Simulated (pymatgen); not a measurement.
# Neutron powder lines of CeRh₂Si₂

CeRh₂Si₂ is tetragonal, space group I4/mmm (No. 139). What is shown is a simulation from the crystal structure: neutrons of 2.41 Å, from 5° to 120°, kinematic theory, B factors of 0.2 to 0.4 Å². Lines under 0.5 % of the strongest are left out.

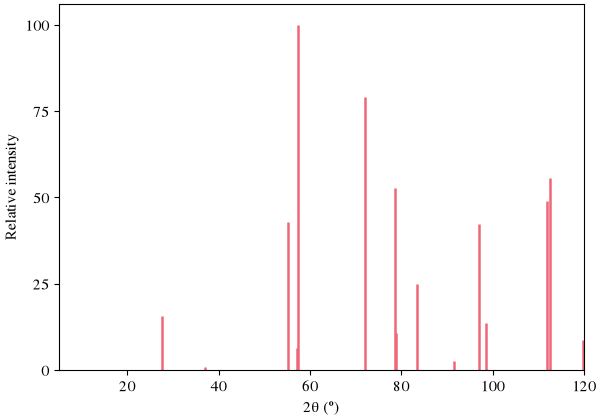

**Where would the line at 72.04° stand with neutrons of 1.54 Å?** The spacing stays at 2.049 Å, so sin θ = 1.54 / (2 × 2.049) = 0.3758 and 2θ = 44.1°.

**How many lines reach a fifth of the strongest?** Eight: at 55.2°, 57.3°, 72.0°, 78.6°, 83.5°, 97.0°, 112.0° and 112.5°.

**What d belongs to the highest line, at 2θ = 57.32°?** d = λ / (2 sin θ) = 2.4100 / (2 × sin 28.660°) = 2.512 Å; the planes are (112).

**(200) stands at 72.04° and (002) at 27.66°. What are a and c of this tetragonal cell?** (200) gives a = d√(h² + k²) = 2.049 × 2.000 = 4.10 Å; (002) gives c = 2d = 2 × 5.041 = 10.08 Å.

The run (pymatgen, neutron powder pattern, CeSi2Rh2) took 3.2 s on 1 thread of Arm Neoverse N1, shared host.
